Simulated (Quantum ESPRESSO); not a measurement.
**BAs (F-43m): mode Grüneisen parameters from a pressure series**

How do the zone-centre modes of BAs (F-43m) shift under hydrostatic pressure?

Program: Quantum ESPRESSO 7.5. Level of theory: DFT LDA, scalar-relativistic, plane waves, GBRV ultrasoft pseudopotentials. Results are calculated unless marked as measured.

## 1. Set-up

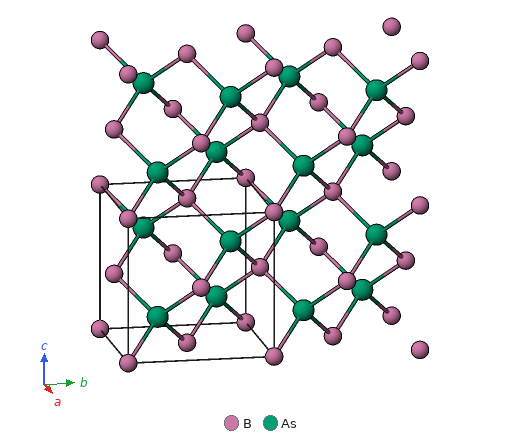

The starting structure, seen slightly off an axis (boron pink, arsenic teal). 1×2×2 cells are drawn. This picture shows the conventional cell, with its axes. Bonds to atoms that aren't drawn are left out. Some periodic images of atoms are drawn too.

This is the cell after its relaxation at this level of theory, not the database cell from which that began.

## 2. Runs at several pressures

At each target pressure cell and atoms are relaxed, then the response at Γ is solved (no LO-TO term, no sum rule). Modes are followed by their symmetry labels, the optical ones numbered from below. Cutoff 50 Ry, k mesh 8×8×8. The relaxations use a cutoff a fifth higher.

From the response at 20 GPa:

The log of the run:

```text
[banners, grids, parts of the stress and lines that vanish by symmetry left out]
Program PHONON v.7.5
     Reading xml data from directory:

[...]
Exchange-correlation= PZ
                           (   1   1   0   0   0   0   0)
[...]
kinetic-energy cut-off    =      50.0000  Ry
     charge density cut-off    =     400.0000  Ry
     convergence threshold     =      1.0E-18
[...]
Exchange-correlation= PZ
                           (   1   1   0   0   0   0   0)
[...]
q = (   0.0000000   0.0000000   0.0000000 )
     25 Sym.Ops. (with q -> -q+G )
     G cutoff =  758.2857  (  22075 G-vectors)     FFT grid: ( 40, 40, 40)
     G cutoff =  379.1429  (   7799 G-vectors)  smooth grid: ( 27, 27, 27)
     number of k points=    29
[...]
Mode symmetry, T_d (-43m)  point group:
[...]
Dielectric constant
[...]
End of electric fields calculation
          Dielectric constant in cartesian axis
          (       9.705400021      -0.000000000      -0.000000000 )
          (       0.000000000       9.705400021       0.000000000 )
          (      -0.000000000      -0.000000000       9.705400021 )
          Effective charges (d Force / dE) in cartesian axis without acoustic sum rule applied (asr)
           atom    1  B     Mean Z*:       -0.88745
      Ex  (       -0.88745       -0.00000       -0.00000 )
      Ey  (       -0.00000       -0.88745        0.00000 )
      Ez  (       -0.00000        0.00000       -0.88745 )
           atom    2  As    Mean Z*:        0.80337
      Ex  (        0.80337        0.00000        0.00000 )
      Ey  (        0.00000        0.80337       -0.00000 )
      Ez  (        0.00000       -0.00000        0.80337 )
          Effective charges Sum: Mean:       -0.08408
[...]
Effective charges (d Force / dE) in cartesian axis with asr applied:
           atom    1  B     Mean Z*:       -0.84541
[...]
atom    2  As    Mean Z*:        0.84541
[...]
Representation #   1 modes #   1   2   3
[...]
End of self-consistent calculation
     Convergence has been achieved
     Representation #   2 modes #   4   5   6
[...]
End of self-consistent calculation
     Convergence has been achieved
[...]
Dielectric constant in cartesian axis
          (       9.705400021      -0.000000000      -0.000000000 )
          (       0.000000000       9.705400021       0.000000000 )
          (      -0.000000000      -0.000000000       9.705400021 )
          Effective charges (d Force / dE) in cartesian axis without acoustic sum rule applied (asr)
           atom    1  B     Mean Z*:       -0.88745
      Ex  (       -0.88745       -0.00000       -0.00000 )
      Ey  (       -0.00000       -0.88745        0.00000 )
      Ez  (       -0.00000        0.00000       -0.88745 )
           atom    2  As    Mean Z*:        0.80337
      Ex  (        0.80337        0.00000        0.00000 )
      Ey  (        0.00000        0.80337       -0.00000 )
      Ez  (        0.00000       -0.00000        0.80337 )
          Effective charges Sum: Mean:       -0.08408
[...]
Effective charges (d Force / dE) in cartesian axis with asr applied:
           atom    1  B     Mean Z*:       -0.84541
[...]
atom    2  As    Mean Z*:        0.84541
[...]
q = (    0.000000000   0.000000000   0.000000000 )
[...]
freq (    1) =      -0.212885 [THz] =      -7.101079 [cm-1]
     freq (    2) =      -0.212885 [THz] =      -7.101079 [cm-1]
     freq (    3) =      -0.212885 [THz] =      -7.101079 [cm-1]
     freq (    4) =      23.512582 [THz] =     784.295317 [cm-1]
     freq (    5) =      23.512582 [THz] =     784.295317 [cm-1]
     freq (    6) =      23.512582 [THz] =     784.295317 [cm-1]
[...]
Mode symmetry, T_d (-43m)  point group:
     freq (   1-   3) =         -7.1  [cm-1]   --> T_2  G_15 P_4   I+R
     freq (   4-   6) =        784.3  [cm-1]   --> T_2  G_15 P_4   I+R

   JOB DONE.
```

The run near 8.1 GPa is held back.

```csv
pressure (GPa),volume (Å³/atom),T2 (cm⁻¹)
-3.94,13.759,682.18
0.06,13.369,702.62
4.06,13.030,721.19
8.07,12.729,?
12.07,12.460,754.70
16.07,12.216,769.88
20.08,11.993,784.30
```

## 3. The fit

With u = ln(V/V₀), counted from the first relaxed cell, a cubic through P(u) has the slope −B at u = 0, which gives B = 148 GPa. Polynomials ln ω = ln ω₀ − γ u + c u² + d u³ through the other rows give γ, and the pressure coefficient is dω/dP = γ ω₀ / B. The held-back run has u = -0.0490.

```csv
mode,ω₀ (cm⁻¹),γ,c,d,dω/dP (cm⁻¹/GPa),secant from -4 to 4 GPa,predicted at 8.1 GPa
T2,702.6,1.022,-0.09,-0.1,4.86,4.87,738.5
```

## 4. The run that was held back

The log of the run:

```text
[banners, grids, parts of the stress and lines that vanish by symmetry left out]
[banner, memory and clock lines left out]
Program PHONON v.7.5

[...]
Exchange-correlation= PZ
                           (   1   1   0   0   0   0   0)
[...]
kinetic-energy cut-off    =      50.0000  Ry
     charge density cut-off    =     400.0000  Ry
     convergence threshold     =      1.0E-18
[...]
Exchange-correlation= PZ
                           (   1   1   0   0   0   0   0)
[...]
q = (   0.0000000   0.0000000   0.0000000 )
     25 Sym.Ops. (with q -> -q+G )
     G cutoff =  789.0295  (  23289 G-vectors)     FFT grid: ( 40, 40, 40)
     G cutoff =  394.5147  (   8099 G-vectors)  smooth grid: ( 30, 30, 30)
     number of k points=    29
[...]
Mode symmetry, T_d (-43m)  point group:
[...]
Dielectric constant
[...]
End of electric fields calculation
          Dielectric constant in cartesian axis
          (       9.888331714      -0.000000000      -0.000000000 )
          (      -0.000000000       9.888331714       0.000000000 )
          (      -0.000000000       0.000000000       9.888331714 )
          Effective charges (d Force / dE) in cartesian axis without acoustic sum rule applied (asr)
           atom    1  B     Mean Z*:       -0.71356
      Ex  (       -0.71356        0.00000        0.00000 )
      Ey  (        0.00000       -0.71356        0.00000 )
      Ez  (        0.00000       -0.00000       -0.71356 )
           atom    2  As    Mean Z*:        0.62823
      Ex  (        0.62823        0.00000       -0.00000 )
[...]
Representation #   1 modes #   1   2   3
[...]
End of self-consistent calculation
     Convergence has been achieved
     Representation #   2 modes #   4   5   6
[...]
End of self-consistent calculation
     Convergence has been achieved
[...]
Dielectric constant in cartesian axis
          (       9.888331714      -0.000000000      -0.000000000 )
          (      -0.000000000       9.888331714       0.000000000 )
          (      -0.000000000       0.000000000       9.888331714 )
          Effective charges (d Force / dE) in cartesian axis without acoustic sum rule applied (asr)
           atom    1  B     Mean Z*:       -0.71356
      Ex  (       -0.71356        0.00000        0.00000 )
      Ey  (        0.00000       -0.71356        0.00000 )
      Ez  (        0.00000       -0.00000       -0.71356 )
           atom    2  As    Mean Z*:        0.62823
      Ex  (        0.62823        0.00000       -0.00000 )
      Ey  (        0.00000        0.62823       -0.00000 )
      Ez  (       -0.00000        0.00000        0.62823 )
          Effective charges Sum: Mean:       -0.08534
[...]
Effective charges (d Force / dE) in cartesian axis with asr applied:
           atom    1  B     Mean Z*:       -0.67089
[...]
atom    2  As    Mean Z*:        0.67089
[...]
q = (    0.000000000   0.000000000   0.000000000 )
[...]
freq (    1) =      -0.187588 [THz] =      -6.257248 [cm-1]
     freq (    2) =      -0.187588 [THz] =      -6.257248 [cm-1]
     freq (    3) =      -0.187588 [THz] =      -6.257248 [cm-1]
     freq (    4) =      22.140910 [THz] =     738.541249 [cm-1]
     freq (    5) =      22.140910 [THz] =     738.541249 [cm-1]
     freq (    6) =      22.140910 [THz] =     738.541249 [cm-1]
[...]
Mode symmetry, T_d (-43m)  point group:
     freq (   1-   3) =         -6.3  [cm-1]   --> T_2  G_15 P_4   I+R
     freq (   4-   6) =        738.5  [cm-1]   --> T_2  G_15 P_4   I+R
```

It gives 738.54 (T2) cm⁻¹; the miss is 0.01 cm⁻¹.

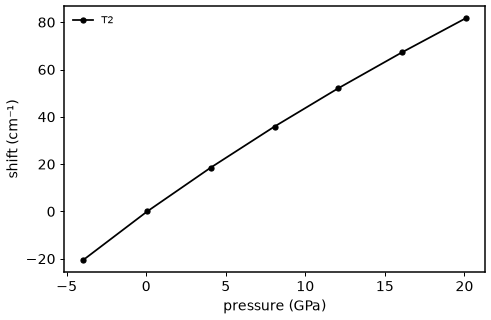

Shifts of the modes against pressure.

## 5. Results

| Item | Value |
| --- | --- |
| pressure coefficient of T2 | 4.86 cm⁻¹/GPa |
| bulk modulus | 148 GPa |

**Reading.** The T2 mode of BAs (F-43m) shifts by 4.9 cm⁻¹ a GPa at zero pressure. These are harmonic values at zero temperature for the structure held in this symmetry; a run at Γ can't show instabilities elsewhere in the zone, and a change of phase was not looked for.

Wall times in the study that this comes from, which may hold more runs than are used here (LDA, BAs, 2 atoms, k-mesh 8×8×8, cutoff 50 Ry), all on 4 MPI ranks of Arm Neoverse V2, shared host:

| program | run | runs | wall time |
| --- | --- | --- | --- |
| Quantum ESPRESSO's pw.x | SCF | 7 | 2.3 to 3.7 s each |
| Quantum ESPRESSO's ph.x | phonons by linear response | 7 | 21 to 25 s each |

Each time is that of one step. Some steps read the files of earlier runs, which need not all be listed here.

[Host names and launcher messages were left out of these logs when they were recorded.]

[Logs are printed without paths, hosts, clocks, repeated set-up lines and the standing remarks that a program may print on its own settings, such as how far it seeks lower states.]

[Hosts, paths, dates, database ids (printed as entryN), source tags and the programs' standing remarks are cut or masked in the printed files.]
